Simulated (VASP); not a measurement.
# GeI2: band edges, masses and strain, part 7 of 10

Aim: the gap of GeI2, the masses at its band edges and their response to strain. The start is a cell from a database of measured crystal structures.

VASP 6.6.1, plane waves and PAW; the level of theory is named at each step.

So far, least gap on mesh and path (eV): step 3 (bands on a dense mesh, PBEsol) 1.80; step 5 (bands with spin-orbit coupling, PBEsol, spin-orbit coupling) 1.66; step 8 (bands on the mesh of the strain series, PBEsol) 1.80; step 10 (bands of the strained cell, strain hydrostatic -0.5 %, PBEsol) 1.78.

The database entry behind the starting cell has ideal inner coordinates that were not refined, so it need not match the best structure at ambient conditions.

### 12. Bands of the strained cell, strain hydrostatic 0.5 %

Level of this step: PBEsol; plane waves and PAW (Ge_d, I) (VASP).

Input file INCAR:

```
SYSTEM = GeI2
PREC = Accurate
ENCUT = 410
EDIFF = 1E-06
NELM = 100
ISMEAR = 0
SIGMA = 0.02
LREAL = .FALSE.
ALGO = Normal
GGA = PS
NBANDS = 27
LORBIT = 11
LWAVE = .FALSE.
LCHARG = .FALSE.
KPAR = 4
ISIF = 2
```

Input file POSCAR:

```
GeI2
1.0
    4.1506500362      0.0000000000      0.0000000000
   -2.0753250181      3.5945683737      0.0000000000
    0.0000000000      0.0000000000      6.8239500000
Ge I
1 2
Direct
    0.0000000000      0.0000000000      0.0000000000
    0.3333333330      0.6666666670      0.2561177047
    0.6666666670      0.3333333330      0.7438822953
```

Input file KPOINTS:

```
Automatic mesh
0
Gamma
8 8 4
0 0 0
```

Input file KPOINTS_OPT:

```
Line mode
16
Line-mode
Reciprocal
  0.00000000   0.00000000   0.00000000 GAMMA
  0.50000000   0.00000000   0.00000000 M

  0.50000000   0.00000000   0.00000000 M
  0.33333333   0.33333333   0.00000000 K

  0.33333333   0.33333333   0.00000000 K
  0.00000000   0.00000000   0.00000000 GAMMA

  0.00000000   0.00000000   0.00000000 GAMMA
  0.00000000   0.00000000   0.50000000 A

  0.00000000   0.00000000   0.50000000 A
  0.50000000   0.00000000   0.50000000 L

  0.50000000   0.00000000   0.50000000 L
  0.33333333   0.33333333   0.50000000 H

  0.33333333   0.33333333   0.50000000 H
  0.00000000   0.00000000   0.50000000 A

  0.50000000   0.00000000   0.50000000 L
  0.50000000   0.00000000   0.00000000 M

  0.33333333   0.33333333   0.00000000 K
  0.33333333   0.33333333   0.50000000 H
```

Potentials, in the order of the species: Ge_d and I (PBE family, release 64).

On the command line:

```
mpirun -np 4 vasp_std
```

What it wrote:

```text
[... set-up lines as in an earlier step ...]
 entering main loop
       N       E                     dE             d eps       ncg     rms          rms(c)
DAV:   1     0.200732352832E+03    0.20073E+03   -0.10550E+04  2440   0.138E+03
DAV:   2     0.208597677681E+02   -0.17987E+03   -0.16700E+03  2049   0.459E+02
DAV:   3    -0.816695624071E+01   -0.29027E+02   -0.28749E+02  2306   0.965E+01
DAV:   4    -0.943022489102E+01   -0.12633E+01   -0.12622E+01  2310   0.229E+01
[...]
DAV:  10    -0.942924636245E+01   -0.29164E-05   -0.27021E-05  2366   0.260E-02    0.144E-02
DAV:  11    -0.942924908253E+01   -0.27201E-05   -0.31944E-06  2090   0.105E-02    0.364E-03
DAV:  12    -0.942924948435E+01   -0.40182E-06   -0.35856E-07  1651   0.340E-03
   1 F= -.94292495E+01 E0= -.94292495E+01  d E =-.211790E-34
 Start KPOINTS_OPT (optional k-point list driver)
k-point batch [1-35\144]
       N       E                     dE             ncg
DAV:   1    -0.674281697460E+03   -0.21628E+05     2372
DAV:   2    -0.708718093850E+04   -0.64129E+04     2167
DAV:   3    -0.810376145950E+04   -0.10166E+04     2268
DAV:   4    -0.814938532816E+04   -0.45624E+02     2316
[...]
DAV:   8    -0.815079229636E+04   -0.27637E-04     2197
DAV:   9    -0.815079229769E+04   -0.13356E-05     1509
DAV:  10    -0.815079229789E+04   -0.19207E-06     1300
[...]
k-point batch [141-144\144]
       N       E                     dE             ncg
DAV:   1     0.224645933147E+05   -0.33912E+04      274
DAV:   2     0.217430730120E+05   -0.72152E+03      256
DAV:   3     0.216325919752E+05   -0.11048E+03      258
DAV:   4     0.216279861557E+05   -0.46058E+01      256
DAV:   5     0.216278553266E+05   -0.13083E+00      293
DAV:   6     0.216278488680E+05   -0.64586E-02      304
DAV:   7     0.216278486100E+05   -0.25793E-03      298
DAV:   8     0.216278486076E+05   -0.24295E-05      280
DAV:   9     0.216278486075E+05   -0.84077E-07      200
```

The job ended after 42 s (4 MPI ranks of Intel Xeon 6975P-C (Granite Rapids), shared host; peak memory 0.99 GiB).

Parts of OUTCAR (step 12):

```text
  Total        0.3732481      0.3732481      0.1545238      0.0000000      0.0000000      0.0000000
  in kB        5.8736696      5.8736696      2.4316851      0.0000000      0.0000000      0.0000000
  external PRESSURE =       4.7263414 kB  Pullay stress =       0.0000000 kB

 POSITION                                       TOTAL-FORCE (eV/Angst)
 -----------------------------------------------------------------------------------
      0.00000      0.00000      0.00000         0.000000     -0.000000      0.000000
     -0.00000      2.39638      1.74773        -0.000000      0.000000     -0.000012
      2.07533      1.19819      5.07622         0.000000     -0.000000      0.000012
 -----------------------------------------------------------------------------------
    total drift:                               -0.000000     -0.000000     -0.000000

  FREE ENERGIE OF THE ION-ELECTRON SYSTEM (eV)
  ---------------------------------------------------
  free  energy   TOTEN  =        -9.4292494843 eV

  energy  without entropy=       -9.4292494843  energy(sigma->0) =       -9.42924948

[... 2 parts as in an earlier step ...]

[... 1 further part left out ...]
[key lines of the parts left out:]
E-fermi :   3.7659
```

The run ends at a pressure of 0.47 GPa.

### 13. Strained cell, atoms relaxed, strain along x -0.5 %

INCAR, as its differences from that of step 12:

```diff
@@ -10,3 +10,3 @@
 GGA = PS
-NBANDS = 27
+NBANDS = 20
 LORBIT = 11
@@ -15,2 +15,5 @@
 KPAR = 4
+IBRION = 2
+NSW = 30
 ISIF = 2
+EDIFFG = -0.003
```

Input file POSCAR:

```
GeI2
1.0
    4.1093500358      0.0000000000      0.0000000000
   -2.0546750179      3.5766849490      0.0000000000
    0.0000000000      0.0000000000      6.7900000000
Ge I
1 2
Direct
    0.0000000000      0.0000000000      0.0000000000
    0.3333333330      0.6666666670      0.2583347488
    0.6666666670      0.3333333330      0.7416652512
```

KPOINTS is that of step 12.

On the command line:

```
mpirun -np 4 vasp_std
```

What it wrote:

```text
[... set-up lines as in an earlier step ...]
 entering main loop
       N       E                     dE             d eps       ncg     rms          rms(c)
DAV:   1     0.195040334439E+03    0.19504E+03   -0.11389E+04  3636   0.182E+03
DAV:   2     0.163631674910E+02   -0.17868E+03   -0.17132E+03  3588   0.482E+02
DAV:   3    -0.839911066789E+01   -0.24762E+02   -0.24473E+02  3712   0.117E+02
DAV:   4    -0.941842895236E+01   -0.10193E+01   -0.10183E+01  3644   0.266E+01
[...]
DAV:  10    -0.941882807931E+01    0.92951E-06   -0.38212E-05  3648   0.549E-02    0.138E-02
DAV:  11    -0.941883150529E+01   -0.34260E-05   -0.50094E-06  3568   0.143E-02    0.261E-03
DAV:  12    -0.941883164142E+01   -0.13612E-06   -0.21291E-07  2392   0.414E-03
   1 F= -.94188316E+01 E0= -.94188316E+01  d E =-.941883E+01
[...]
2 F= -.94188890E+01 E0= -.94188890E+01  d E =-.573688E-04
[...]
3 F= -.94189718E+01 E0= -.94189718E+01  d E =-.140148E-03
[...]
4 F= -.94189726E+01 E0= -.94189726E+01  d E =-.140975E-03
[...]
5 F= -.94189748E+01 E0= -.94189748E+01  d E =-.218964E-05
 trial-energy change:   -0.000002  1 .order   -0.000002   -0.000003   -0.000002
 step:   4.8285(harm=  4.8285)  dis= 0.00085  next Energy=    -9.418976 (dE=-0.374E-05)
 reached required accuracy - stopping structural energy minimisation
```

It took 42 s on 4 MPI ranks; peak memory 1.1 GiB.

OUTCAR, selected parts (step 13):

```text
  Total        0.7274666      0.6095090      0.2920469      0.0000000     -0.0189367      0.0000000
  in kB       11.6788497      9.7851421      4.6885613      0.0000000     -0.3040119      0.0000000
  external PRESSURE =       8.7175177 kB  Pullay stress =       0.0000000 kB

 POSITION                                       TOTAL-FORCE (eV/Angst)
 -----------------------------------------------------------------------------------
      4.10935      0.00000      0.00000         0.000000      0.000000      0.000000
     -0.00000      2.38104      1.75848        -0.000000     -0.002193     -0.001418
      2.05468      1.19564      5.03152         0.000000      0.002193      0.001418
 -----------------------------------------------------------------------------------
    total drift:                               -0.000000      0.000000     -0.000000

  FREE ENERGIE OF THE ION-ELECTRON SYSTEM (eV)
  ---------------------------------------------------
  free  energy   TOTEN  =        -9.4189748063 eV

  energy  without entropy=       -9.4189748063  energy(sigma->0) =       -9.41897481

[... 1 part as in an earlier step ...]

[... 3 further parts left out ...]
[key lines of the parts left out:]
E-fermi :   4.0821
```

The run keeps the 4 symmetry operations of its start, so it cannot find a distortion of lower symmetry.

Step by step:

```csv
step,energy less that of the first step (eV),largest force (eV/Å)
1,0.0000,0.0260
2,-0.0001,0.0198
3,-0.0001,0.0043
4,-0.0001,0.0040
5,-0.0001,0.0026
```

The relaxed structure:

```xyz
3
Lattice="4.1094 0.0000 0.0000 -2.0547 3.5767 0.0000 0.0000 0.0000 6.7900" Properties=species:S:1:pos:R:3 pbc="T T T"
Ge    0.0000    0.0000    0.0000
I     0.0000    2.3810    1.7585
I     2.0547    1.1956    5.0315
```

First to last step the energy falls by 0.000 eV; the largest move, 0.006 Å, is that of I3 and 1 other atom alike.

### 14. Bands of the strained cell, strain along x -0.5 %

INCAR, as its differences from that of step 13:

```diff
@@ -10,3 +10,3 @@
 GGA = PS
-NBANDS = 20
+NBANDS = 27
 LORBIT = 11
@@ -15,5 +15,2 @@
 KPAR = 4
-IBRION = 2
-NSW = 30
 ISIF = 2
-EDIFFG = -0.003
```

Input file POSCAR:

```
GeI2
1.0
    4.1093500358      0.0000000000      0.0000000000
   -2.0546750179      3.5766849490      0.0000000000
    0.0000000000      0.0000000000      6.7900000000
Ge I
1 2
Direct
    0.0000000000      0.0000000000      0.0000000000
    0.3328562381      0.6657124773      0.2589808873
    0.6671437619      0.3342875227      0.7410191127
```

KPOINTS is that of step 13.

Input file KPOINTS_OPT:

```
Line mode
16
Line-mode
Reciprocal
  0.00000000   0.00000000   0.00000000 GAMMA
 -0.66500417   0.33250208   0.00000000 X

 -0.66500417   0.33250208   0.00000000 X
 -0.50000000   0.00000000   0.00000000 S

 -0.50000000   0.00000000   0.00000000 S
 -0.50000000   0.00000000   0.50000000 R

 -0.50000000   0.00000000   0.50000000 R
 -0.66500417   0.33250208   0.50000000 A

 -0.66500417   0.33250208   0.50000000 A
  0.00000000   0.00000000   0.50000000 Z

  0.00000000   0.00000000   0.50000000 Z
  0.00000000   0.00000000   0.00000000 GAMMA

  0.00000000   0.00000000   0.00000000 GAMMA
  0.00000000  -0.50000000   0.00000000 Y

  0.00000000  -0.50000000   0.00000000 Y
 -0.33499583  -0.33250208   0.00000000 X1

 -0.33499583  -0.33250208   0.00000000 X1
 -0.33499583  -0.33250208   0.50000000 A1

 -0.33499583  -0.33250208   0.50000000 A1
  0.00000000  -0.50000000   0.50000000 T

  0.00000000  -0.50000000   0.50000000 T
  0.00000000  -0.50000000   0.00000000 Y

  0.00000000   0.00000000   0.50000000 Z
  0.00000000  -0.50000000   0.50000000 T
```

On the command line:

```
mpirun -np 4 vasp_std
```

What it wrote:

```text
[... set-up lines as in an earlier step ...]
 entering main loop
       N       E                     dE             d eps       ncg     rms          rms(c)
DAV:   1     0.202435546061E+03    0.20244E+03   -0.10599E+04  5358   0.133E+03
DAV:   2     0.206023886912E+02   -0.18183E+03   -0.16920E+03  4747   0.459E+02
DAV:   3    -0.814940227587E+01   -0.28752E+02   -0.28451E+02  5134   0.961E+01
DAV:   4    -0.941596715185E+01   -0.12666E+01   -0.12656E+01  5079   0.228E+01
[...]
DAV:  10    -0.941897190249E+01   -0.10437E-05   -0.27986E-05  5206   0.294E-02    0.142E-02
DAV:  11    -0.941897447044E+01   -0.25680E-05   -0.29613E-06  4699   0.974E-03    0.384E-03
DAV:  12    -0.941897486087E+01   -0.39042E-06   -0.35343E-07  3661   0.321E-03
   1 F= -.94189749E+01 E0= -.94189749E+01  d E =-.127395E-22
 Start KPOINTS_OPT (optional k-point list driver)
k-point batch [1-78\192]
       N       E                     dE             ncg
DAV:   1    -0.130661361052E+04   -0.53097E+05     5396
DAV:   2    -0.154799896441E+05   -0.14173E+05     4696
DAV:   3    -0.177090670138E+05   -0.22291E+04     5148
DAV:   4    -0.178072777695E+05   -0.98211E+02     5217
[...]
DAV:   8    -0.178102723146E+05   -0.55938E-04     4860
DAV:   9    -0.178102723170E+05   -0.24097E-05     3829
DAV:  10    -0.178102723175E+05   -0.42977E-06     3146
[...]
k-point batch [157-192\192]
       N       E                     dE             ncg
DAV:   1     0.330993461334E+05   -0.23411E+05     2509
DAV:   2     0.266038872574E+05   -0.64955E+04     2189
DAV:   3     0.255988146433E+05   -0.10051E+04     2392
DAV:   4     0.255562603798E+05   -0.42554E+02     2405
[...]
DAV:   8     0.255549639478E+05   -0.24469E-04     2239
DAV:   9     0.255549639467E+05   -0.10846E-05     1780
DAV:  10     0.255549639465E+05   -0.22969E-06     1457
```

Elapsed: 63 s, on 4 MPI ranks; peak memory 1.3 GiB.

From OUTCAR (step 14):

```text
  Total        0.7309383      0.6142952      0.2956546      0.0000000     -0.0180848      0.0000000
  in kB       11.7345844      9.8619794      4.7464796      0.0000000     -0.2903352      0.0000000
  external PRESSURE =       8.7810145 kB  Pullay stress =       0.0000000 kB

 POSITION                                       TOTAL-FORCE (eV/Angst)
 -----------------------------------------------------------------------------------
      0.00000      0.00000      0.00000        -0.000000      0.000000      0.000000
     -0.00000      2.38104      1.75848         0.000000     -0.002326     -0.001403
      2.05468      1.19564      5.03152         0.000000      0.002326      0.001403
 -----------------------------------------------------------------------------------
    total drift:                                0.000000      0.000000     -0.000000

  FREE ENERGIE OF THE ION-ELECTRON SYSTEM (eV)
  ---------------------------------------------------
  free  energy   TOTEN  =        -9.4189748609 eV

  energy  without entropy=       -9.4189748609  energy(sigma->0) =       -9.41897486

[... 1 part as in an earlier step ...]

[... 2 further parts left out ...]
[key lines of the parts left out:]
E-fermi :   4.0293
```

The electronic bands at the labelled points (eV, zero at the valence-band top; v1 is the highest filled band, c1 the lowest empty one):

```csv
point,v4,v3,v2,v1,c1,c2,c3,c4
Γ,-1.34,-1.33,-1.25,-1.23,2.10,2.55,2.57,6.27
X,-3.57,-2.51,-2.50,-1.14,3.92,3.93,4.22,6.30
S,-2.85,-2.51,-1.28,-0.81,2.23,2.98,4.19,4.25
R,-2.66,-2.00,-1.67,-1.41,2.56,2.98,3.54,4.70
A,-3.91,-1.47,-1.47,-0.34,2.62,2.63,3.36,7.00
Z,-1.45,-1.08,-1.06,-0.01,1.79,2.35,2.37,5.90
Γ,-1.34,-1.33,-1.25,-1.23,2.10,2.55,2.57,6.27
Y,-2.82,-2.50,-1.25,-0.78,2.27,3.01,4.20,4.25
X1,-3.57,-2.51,-2.50,-1.14,3.92,3.93,4.22,6.30
A1,-3.91,-1.47,-1.47,-0.34,2.62,2.63,3.36,7.00
T,-2.62,-2.00,-1.64,-1.41,2.57,3.02,3.56,4.70
Y,-2.82,-2.50,-1.25,-0.78,2.27,3.01,4.20,4.25
jump to Z,-1.45,-1.08,-1.06,-0.01,1.79,2.35,2.37,5.90
T,-2.62,-2.00,-1.64,-1.41,2.57,3.02,3.56,4.70
```

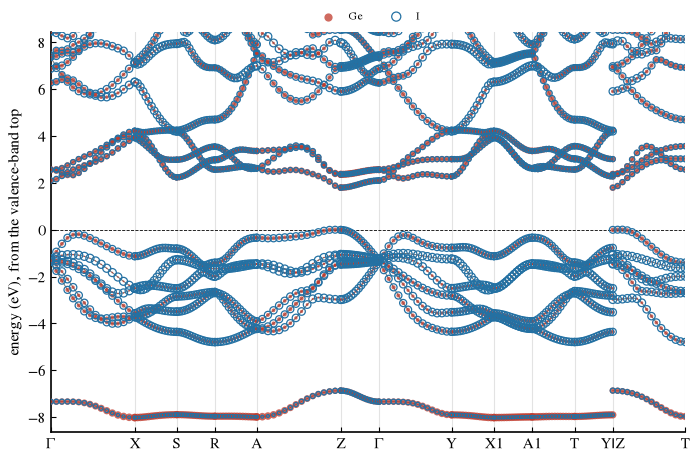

Electronic bands along the path; dots are coloured as in the legend, and their area grows with the weight.

Between step 8 and this run (strain along x -0.5 %) the value for the least gap on mesh and path moves from 1.80 eV to 1.79 eV.

### 15. Strained cell, atoms relaxed, strain along x 0.5 %

INCAR, as its differences from that of step 14:

```diff
@@ -10,3 +10,3 @@
 GGA = PS
-NBANDS = 27
+NBANDS = 20
 LORBIT = 11
@@ -15,2 +15,5 @@
 KPAR = 4
+IBRION = 2
+NSW = 30
 ISIF = 2
+EDIFFG = -0.003
```

Input file POSCAR:

```
GeI2
1.0
    4.1506500362      0.0000000000      0.0000000000
   -2.0753250181      3.5766849490      0.0000000000
    0.0000000000      0.0000000000      6.7900000000
Ge I
1 2
Direct
    0.0000000000      0.0000000000      0.0000000000
    0.3333333330      0.6666666670      0.2583347488
    0.6666666670      0.3333333330      0.7416652512
```

KPOINTS is that of step 14.

On the command line:

```
mpirun -np 4 vasp_std
```

What it wrote:

```text
[... set-up lines as in an earlier step ...]
 entering main loop
       N       E                     dE             d eps       ncg     rms          rms(c)
DAV:   1     0.193857460489E+03    0.19386E+03   -0.11313E+04  3648   0.180E+03
DAV:   2     0.166457239674E+02   -0.17721E+03   -0.16972E+03  3548   0.489E+02
DAV:   3    -0.840198650748E+01   -0.25048E+02   -0.24758E+02  3804   0.117E+02
DAV:   4    -0.942789567083E+01   -0.10259E+01   -0.10250E+01  3652   0.268E+01
[...]
DAV:  10    -0.942523901384E+01   -0.23443E-06   -0.34938E-05  3704   0.516E-02    0.142E-02
DAV:  11    -0.942524252034E+01   -0.35065E-05   -0.49099E-06  3548   0.140E-02    0.342E-03
DAV:  12    -0.942524267417E+01   -0.15383E-06   -0.23602E-07  2416   0.405E-03
   1 F= -.94252427E+01 E0= -.94252427E+01  d E =-.942524E+01
[...]
2 F= -.94252958E+01 E0= -.94252958E+01  d E =-.530824E-04
[...]
3 F= -.94253783E+01 E0= -.94253783E+01  d E =-.135610E-03
[...]
4 F= -.94253810E+01 E0= -.94253810E+01  d E =-.138351E-03
[...]
5 F= -.94253831E+01 E0= -.94253831E+01  d E =-.202787E-05
 trial-energy change:   -0.000002  1 .order   -0.000002   -0.000002   -0.000001
 step:   4.8161(harm=  4.8161)  dis= 0.00078  next Energy=    -9.425384 (dE=-0.322E-05)
 reached required accuracy - stopping structural energy minimisation
```

Elapsed: 35 s, on 4 MPI ranks; peak memory 1 GiB; 2.3 min of CPU time.

From OUTCAR (step 15):

```text
  Total        0.4298242      0.5434618      0.2441467      0.0000000      0.0174086      0.0000000
  in kB        6.8317951      8.6379973      3.8805638      0.0000000      0.2766994      0.0000000
  external PRESSURE =       6.4501187 kB  Pullay stress =       0.0000000 kB

 POSITION                                       TOTAL-FORCE (eV/Angst)
 -----------------------------------------------------------------------------------
      2.07533      3.57668      0.00000         0.000000      0.000000      0.000000
     -0.00000      2.38793      1.74974        -0.000000      0.001974      0.001336
      2.07533      1.18876      5.04026         0.000000     -0.001974     -0.001336
 -----------------------------------------------------------------------------------
    total drift:                               -0.000000      0.000000      0.000000

  FREE ENERGIE OF THE ION-ELECTRON SYSTEM (eV)
  ---------------------------------------------------
  free  energy   TOTEN  =        -9.4253830530 eV

  energy  without entropy=       -9.4253830530  energy(sigma->0) =       -9.42538305

[... 2 parts as in an earlier step ...]

[... 2 further parts left out ...]
[key lines of the parts left out:]
E-fermi :   3.8786
```

The steps of the relaxation:

```csv
step,energy less that of the first step (eV),largest force (eV/Å)
1,0.0000,0.0248
2,-0.0001,0.0194
3,-0.0001,0.0046
4,-0.0001,0.0037
5,-0.0001,0.0024
```

The relaxed structure:

```xyz
3
Lattice="4.1507 0.0000 0.0000 -2.0753 3.5767 0.0000 0.0000 0.0000 6.7900" Properties=species:S:1:pos:R:3 pbc="T T T"
Ge    0.0000    0.0000    0.0000
I     0.0000    2.3879    1.7497
I     2.0753    1.1888    5.0403
```

From the first step to the last the energy fell by 0.000 eV, and the largest move was 0.006 Å (I2 and 1 other atom alike).

(Part 7 of 10 ends here.)

[Lines on the potential files, build, host, timing and source positions are cut from VASP's logs without a mark.]

[Logs are printed without paths, hosts, clocks, repeated set-up lines and the standing remarks that a program may print on its own settings, such as how far it seeks lower states.]

[Hosts, paths, dates, database ids (printed as entryN), source tags and the programs' standing remarks are cut or masked in the printed files.]

[In band tables of VASP the shares of atoms and orbitals are scaled to a sum of 1 inside the atoms' spheres.]
